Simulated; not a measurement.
# NbRu: a two-dimensional strain map, part 3 of 3

Aim: for NbRu, strain the cell in the xy plane and along z independently.

DFT r2SCAN, scalar-relativistic, plane waves, PAW.

## Step 23: p = 0.030, q = 0.015

Input file input.yaml:

```yaml
crystal:
  lattice:
    - [3.27952, 0.0, 0.0]
    - [0.0, 3.27952, 0.0]
    - [0.0, 0.0, 3.23176]
  atoms:
    - { symbol: Nb, position: [0.0, 0.0, 0.0] }
    - { symbol: Ru, position: [0.5, 0.5, 0.5] }
basis:
  ecutwfc: 500
kpoints:
  mp_grid: { grid: [16, 16, 16] }
hamiltonian:
  xc: r2scan
scf:
  occupations: { method: gaussian, width: 0.15 }
output:
  forces: true
  stress: true
  eigenvalues: true
  write_density: true
  write_potential: true
  elf: true
  volumetric_format: npy
```

Started as:

```console
dft run input.yaml --threads 1 --pin off --max-ram 2560MiB --backend cpu --events-out ev --progress --plain --runs-dir out
```

Log, cut to the lines that bear on the results:

```text
[...]
SCF converged after 8 iterations
Free energy (F): -10454.544712 eV
[...]
E sigma→0 (E₀):  -10454.524433 eV
Entropy (-TS):   -0.040557 eV (-20.279 meV/atom)
Fermi energy:    18.783449 eV
[...]
--- Forces (eV/Å), atoms counted from 1 ---
  atom   1  Nb    -0.00000000    -0.00000000     0.00000000
  atom   2  Ru     0.00000000     0.00000000     0.00000000
[...]
--- Stress (GPa, compression-positive) ---
      -18.878158       0.000000       0.000000
        0.000000     -18.878158       0.000000
        0.000000       0.000000     -20.782162
  P = ⅓ Tr σ = -19.5128 GPa (-195.128 kbar)
--- Band table (eV; the first three rows and the last of 405) ---
  k-point 0: bands = ["-56.4299", "-38.8735", "-25.6052", "-25.6052", "-25.6044", "-14.0186", "-14.0186", "-14.0001", "11.1159", "13.4349", "13.4558", "16.4755", "16.5960", "16.5960", "19.5191", "19.7069", "21.8783", "21.8783", "21.8887"]
[...]
```

Run time: 37 s. Hardware: 1 thread of Arm Neoverse V1, shared host; peak memory 0.57 GiB.

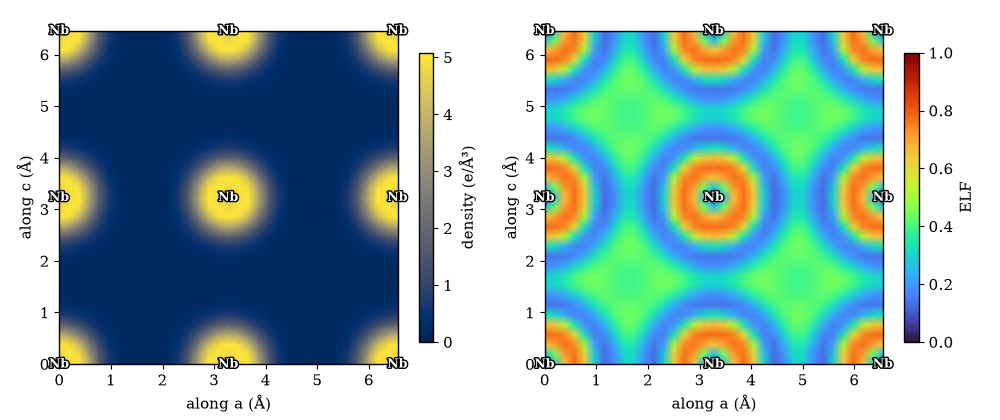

Density (left) and ELF (right) in a lattice plane of the grid's cell (edges 3.28 and 3.23 Å, at 0.000 of the third edge), which holds Nb. Only atoms in the plane are labelled. Both are smooth fields of the valence electrons: close to the nuclei they are not physical.

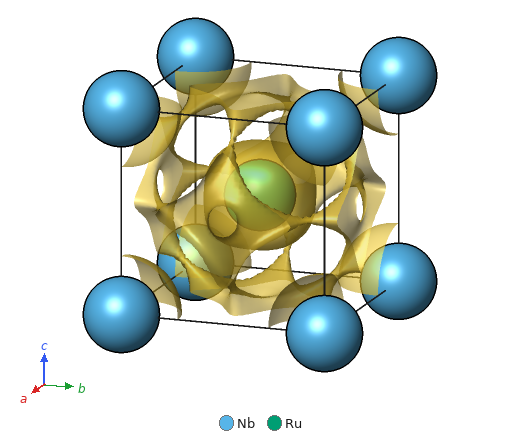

Surface of ELF = 0.40, drawn in one cell.

Maxima of ELF outside the ion cores: 0.45 between the atoms, 1.8 Å from Ru.

## Step 24: Point p = -0.015, q = -0.015

input.yaml, as its differences from that of step 23:

```diff
@@ -2,5 +2,5 @@
   lattice:
-    - [3.27952, 0.0, 0.0]
-    - [0.0, 3.27952, 0.0]
-    - [0.0, 0.0, 3.23176]
+    - [3.13624, 0.0, 0.0]
+    - [0.0, 3.13624, 0.0]
+    - [0.0, 0.0, 3.13624]
   atoms:
@@ -20,5 +20 @@
   eigenvalues: true
-  write_density: true
-  write_potential: true
-  elf: true
-  volumetric_format: npy
```

Started as:

```console
dft run input.yaml --threads 1 --pin off --max-ram 2560MiB --backend cpu --events-out ev --progress --plain --runs-dir out
```

Log, cut to the lines that bear on the results:

```text
[...]
SCF converged after 8 iterations
Free energy (F): -10454.744683 eV
[...]
E sigma→0 (E₀):  -10454.727480 eV
Entropy (-TS):   -0.034406 eV (-17.203 meV/atom)
Fermi energy:    21.666315 eV
[...]
--- Forces (eV/Å), atoms counted from 1 ---
  atom   1  Nb    -0.00000000     0.00000000     0.00000000
  atom   2  Ru     0.00000000    -0.00000000    -0.00000000
[...]
--- Stress (GPa, compression-positive) ---
        5.691579       0.000000       0.000000
        0.000000       5.691579       0.000000
        0.000000       0.000000       5.691579
  P = ⅓ Tr σ = 5.6916 GPa (56.916 kbar)
--- Band table (eV; the first three rows and the last of 165) ---
  k-point 0: bands = ["-53.7747", "-35.8173", "-22.9683", "-22.9683", "-22.9683", "-10.9431", "-10.9431", "-10.9431", "13.4698", "15.3347", "15.3347", "19.0598", "19.0598", "19.0598", "22.5887", "22.5887", "25.3362", "25.3362", "25.3362"]
[...]
```

Wall time 13 s (1 thread of Arm Neoverse V1, shared host); peak memory 0.44 GiB.

## Step 25: Point p = -0.015, q = 0.015

input.yaml, as its differences from that of step 24:

```diff
@@ -4,3 +4,3 @@
     - [0.0, 3.13624, 0.0]
-    - [0.0, 0.0, 3.13624]
+    - [0.0, 0.0, 3.23176]
   atoms:
@@ -20 +20,5 @@
   eigenvalues: true
+  write_density: true
+  write_potential: true
+  elf: true
+  volumetric_format: npy
```

Started as:

```console
dft run input.yaml --threads 1 --pin off --max-ram 2560MiB --backend cpu --events-out ev --progress --plain --runs-dir out
```

Log, cut to the lines that bear on the results:

```text
Warning: RAYON_NUM_THREADS=1 ignored (pool sized by the plan → 1); use --threads N
[...]
Pseudopotentials: kind: paw
Pseudopotential: Nb, paw, valence charge 13, recommended cutoff 500 eV (meta_gga), Nb.paw
Pseudopotential: Ru, paw, valence charge 16, recommended cutoff 500 eV (meta_gga), Ru.paw
Functional definition: r2SCAN
[...]
Crystal: 2 atoms, lattice volume = 31.788 Å³
[...]
--- Stress (GPa, compression-positive) ---
       -3.610663       0.000000       0.000000
        0.000000      -3.610663       0.000000
        0.000000       0.000000       1.369640
  P = ⅓ Tr σ = -1.9506 GPa (-19.506 kbar)
--- Band table (eV; the first three rows and the last of 405) ---
  k-point 0: bands = ["-54.4625", "-36.6203", "-23.6509", "-23.6509", "-23.6488", "-11.7805", "-11.7332", "-11.7332", "12.8431", "14.8206", "14.8721", "18.3279", "18.3279", "18.5894", "21.5907", "22.0126", "24.4102", "24.4436", "24.4436"]
[...]
```

It took 35 s on 1 thread of Arm Neoverse V1, shared host; peak memory 0.55 GiB.

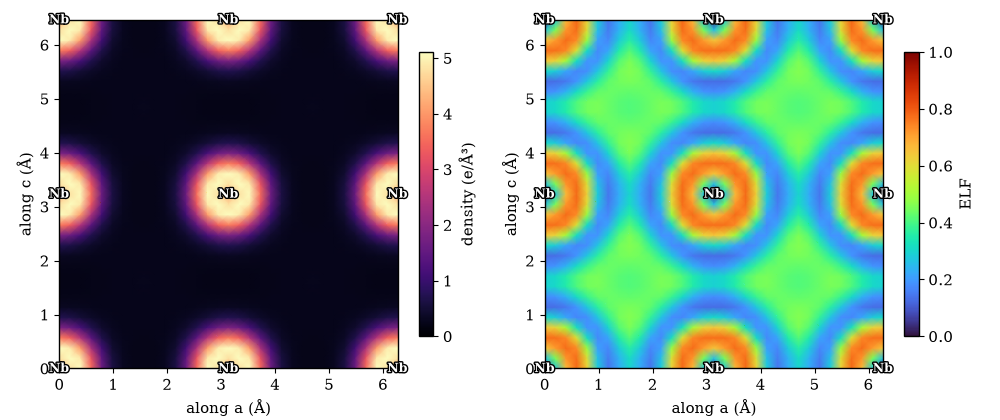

Density (left) and ELF (right) in a lattice plane of the grid's cell (edges 3.14 and 3.23 Å, at 0.000 of the third edge), which holds Nb. Only atoms in the plane are labelled. Both are smooth fields of the valence electrons: close to the nuclei they are not physical.

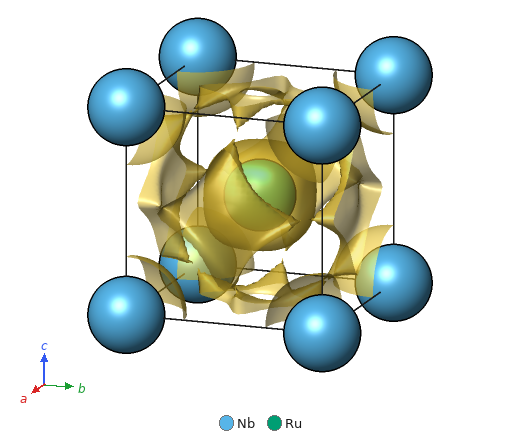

Surface of ELF = 0.40, drawn in one cell.

Outside the cores ELF peaks at 0.46 between the atoms, 1.7 Å from Ru.

## Step 26: Point p = 0.015, q = -0.015

input.yaml, as its differences from that of step 25:

```diff
@@ -2,5 +2,5 @@
   lattice:
-    - [3.13624, 0.0, 0.0]
-    - [0.0, 3.13624, 0.0]
-    - [0.0, 0.0, 3.23176]
+    - [3.23176, 0.0, 0.0]
+    - [0.0, 3.23176, 0.0]
+    - [0.0, 0.0, 3.13624]
   atoms:
@@ -20,5 +20 @@
   eigenvalues: true
-  write_density: true
-  write_potential: true
-  elf: true
-  volumetric_format: npy
```

Started as:

```console
dft run input.yaml --threads 1 --pin off --max-ram 2560MiB --backend cpu --events-out ev --progress --plain --runs-dir out
```

Log, cut to the lines that bear on the results:

```text
[...]
SCF converged after 7 iterations
Free energy (F): -10454.729400 eV
[...]
E sigma→0 (E₀):  -10454.711604 eV
Entropy (-TS):   -0.035593 eV (-17.797 meV/atom)
Fermi energy:    20.154422 eV
[...]
--- Forces (eV/Å), atoms counted from 1 ---
  atom   1  Nb     0.00000000     0.00000000     0.00000000
  atom   2  Ru     0.00000000    -0.00000000    -0.00000000
[...]
--- Stress (GPa, compression-positive) ---
       -7.852841      -0.000000       0.000000
       -0.000000      -7.852841      -0.000000
        0.000000      -0.000000     -10.201376
  P = ⅓ Tr σ = -8.6357 GPa (-86.357 kbar)
--- Band table (eV; the first three rows and the last of 405) ---
  k-point 0: bands = ["-55.1364", "-37.3964", "-24.3264", "-24.3264", "-24.3059", "-12.5457", "-12.5457", "-12.4958", "12.2407", "14.3389", "14.3937", "17.5923", "17.8715", "17.8715", "20.8374", "21.2545", "23.5451", "23.5451", "23.5696"]
[...]
```

Run time: 27 s. Hardware: 1 thread of Arm Neoverse V1, shared host; peak memory 0.57 GiB.

## Step 27: At p = 0.015, q = 0.015

input.yaml, as its differences from that of step 26:

```diff
@@ -4,3 +4,3 @@
     - [0.0, 3.23176, 0.0]
-    - [0.0, 0.0, 3.13624]
+    - [0.0, 0.0, 3.23176]
   atoms:
@@ -20 +20,5 @@
   eigenvalues: true
+  write_density: true
+  write_potential: true
+  elf: true
+  volumetric_format: npy
```

Started as:

```console
dft run input.yaml --threads 1 --pin off --max-ram 2560MiB --backend cpu --events-out ev --progress --plain --runs-dir out
```

Log, cut to the lines that bear on the results:

```text
[...]
SCF converged after 7 iterations
Free energy (F): -10454.649699 eV
[...]
E sigma→0 (E₀):  -10454.629841 eV
Entropy (-TS):   -0.039715 eV (-19.857 meV/atom)
Fermi energy:    19.468812 eV
[...]
--- Forces (eV/Å), atoms counted from 1 ---
  atom   1  Nb    -0.00000000     0.00000000    -0.00000000
  atom   2  Ru     0.00000000    -0.00000000    -0.00000000
[...]
--- Stress (GPa, compression-positive) ---
      -14.531636      -0.000000       0.000000
        0.000000     -14.531636      -0.000000
        0.000000       0.000000     -14.531636
  P = ⅓ Tr σ = -14.5316 GPa (-145.316 kbar)
--- Band table (eV; the first three rows and the last of 165) ---
  k-point 0: bands = ["-55.8044", "-38.1466", "-24.9834", "-24.9834", "-24.9834", "-13.2841", "-13.2841", "-13.2841", "11.6608", "13.8943", "13.8943", "17.1463", "17.1463", "17.1463", "20.3188", "20.3188", "22.6964", "22.6964", "22.6964"]
[...]
```

It took 15 s on 1 thread of Arm Neoverse V1, shared host; peak memory 0.44 GiB.

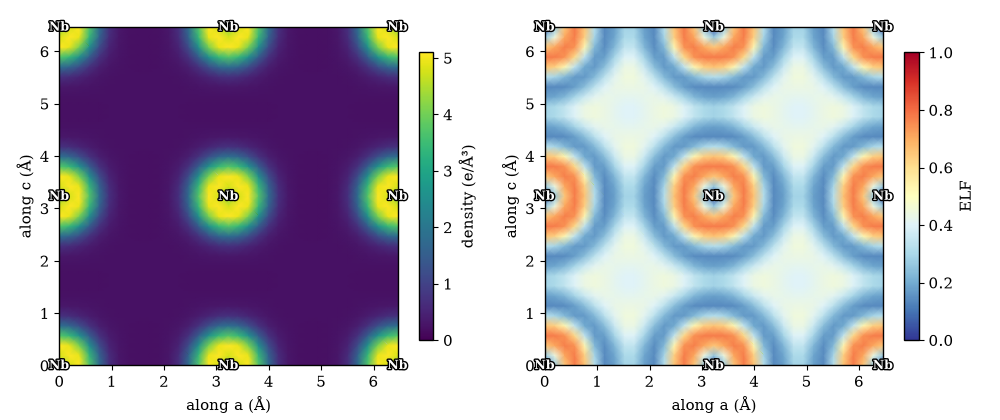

Density (left) and ELF (right) in a lattice plane of the grid's cell (edges 3.23 and 3.23 Å, at 0.000 of the third edge), which holds Nb. Only atoms in the plane are labelled. Both are smooth fields of the valence electrons: close to the nuclei they are not physical.

## Step 28: Results of the scan

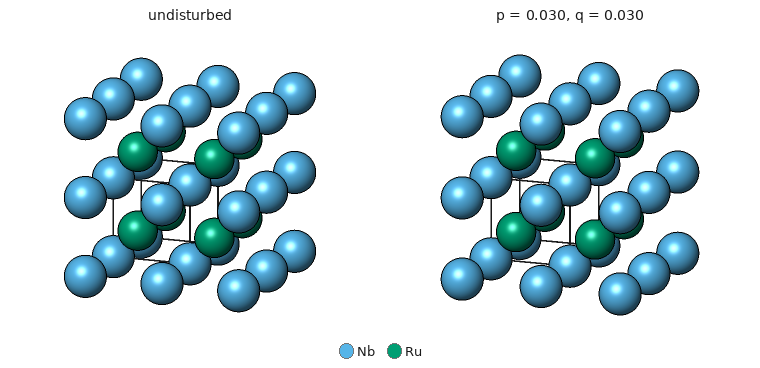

The undisturbed cell and the costliest point of the scan, at one scale, with neighbouring cells.

Energy above the undisturbed cell in meV/atom; points alike by symmetry are filled in, and a dash was not computed:

```
 p \ q  -0.030  -0.015  0.000  0.015  0.030
-0.030    52.6    27.1    5.6  -11.1  -22.3
-0.015     9.8    -0.6   -7.4  -11.1  -11.1
 0.000    -9.3    -6.8    0.0    9.4   21.0
 0.015    -5.9     7.1   25.3   46.9   70.3
 0.030    18.5    40.2   67.7   99.4  133.6
```

Pressure in GPa:

```
 p \ q  -0.030  -0.015  0.000  0.015  0.030
-0.030    19.4    14.6   10.1    5.9    2.1
-0.015    10.0     5.7    1.7   -2.0   -5.3
 0.000     1.8    -2.0   -5.5   -8.7  -11.7
 0.015    -5.3    -8.6  -11.7  -14.5  -17.1
 0.030   -11.4   -14.4  -17.1  -19.5  -21.7
```

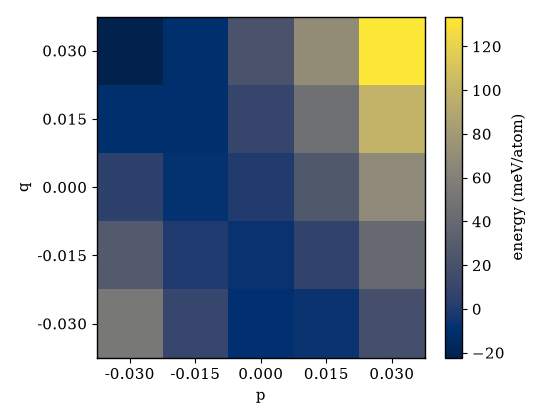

The energy map; blank cells were not computed.

## Step 29: Summary of results

What follows sums up all 3 parts.

| quantity | value |
| --- | --- |
| highest point | 133.6 meV/atom at (p, q) = (0.030, 0.030) |
| lowest point away from the origin | -22.3 meV/atom at (-0.030, 0.030) |

**Reading.** Of the points run, the lowest is (-0.030, 0.030), 22.3 meV/atom below the undisturbed cell, which was taken as given and not relaxed at this level. At |p| = |q| = 0.030, points where p and q have the same sign cost 93.1 meV/atom on average, those of opposite sign -1.9: stretching in the plane is cheaper with a contraction along z.
